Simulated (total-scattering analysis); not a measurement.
# S(Q) of liquid I₀.₃₂Rb₀.₂₅K₀.₂₅Br₀.₁₈

Liquid I₀.₃₂Rb₀.₂₅K₀.₂₅Br₀.₁₈ at 1200 K, in a periodic box of 600 atoms; classical molecular dynamics, Lennard-Jones and Coulomb ion parameters for SPC/E (Joung and Cheatham, J. Phys. Chem. B 112, 9020 (2008)), full charges. The density is 2.10 g/cm³. All curves are averages over 8.4 ps. How it was made: 600 atoms placed at random at 2.78 g/cm³, melted at 1800 K for 8 ps, cooled at 100 K/ps. Whether it lies above its melting point isn't tested.

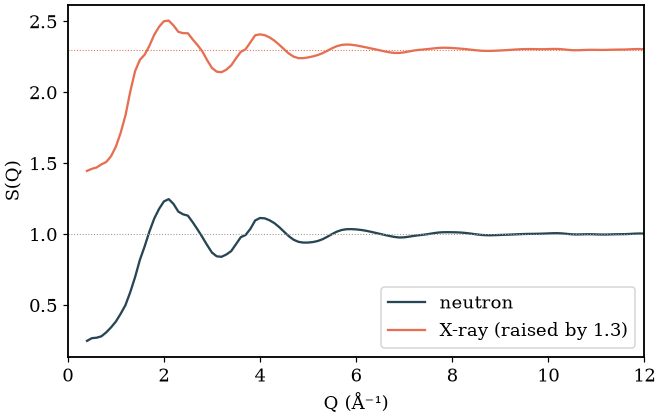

The X-ray curve is highest at Q = 2.06 Å⁻¹ (S ≈ 1.2), the neutron curve at 2.09 Å⁻¹ (S ≈ 1.2). The two differ because they weigh the pairs of atoms differently: I–I counts for 21 % with X-rays (at Q = 0, by the numbers of electrons) and 9 % with neutrons, Rb–Br for 8 % and 14 %. A peak at 2.06 Å⁻¹, the first clear one of the X-ray curve, means a repeat length of 2π/2.06 = 3.05 Å.

Unless a measurement is named, the values are calculated.

Cost of the run (LAMMPS, dynamics of 15172 steps in all, K25Rb25I32Br18, 600 atoms): 21 s of wall time on 1 thread of Arm Neoverse V2, shared host.
